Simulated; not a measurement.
# Atoms in Ba

Ba (space group P6/mmm, No. 191); a = 3.984 Å and c = 3.684 Å. The picture shows the structure after relaxing cell and atoms with PBEsol with D3(BJ) dispersion.

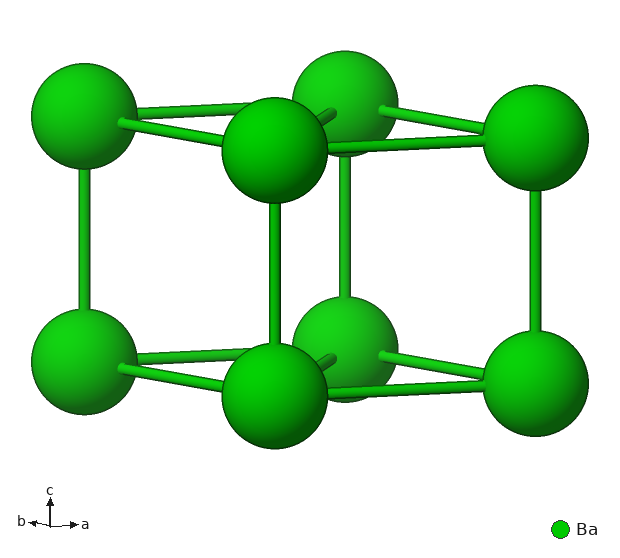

Each Ba has eight Ba neighbours, two at 3.68 Å and six at 3.98 Å.

The conventional cell holds 1 formula unit in 50.6 Å³, which makes a density of 4.50 g/cm³. Ba normally takes another structure (Im3̄m).

Run time: 15 s on 4 threads of Arm Neoverse N1, shared host (cell relaxation, PBEsol+D3(BJ), Ba, 1 atom, k-mesh 12×12×12, cutoff 420 eV).
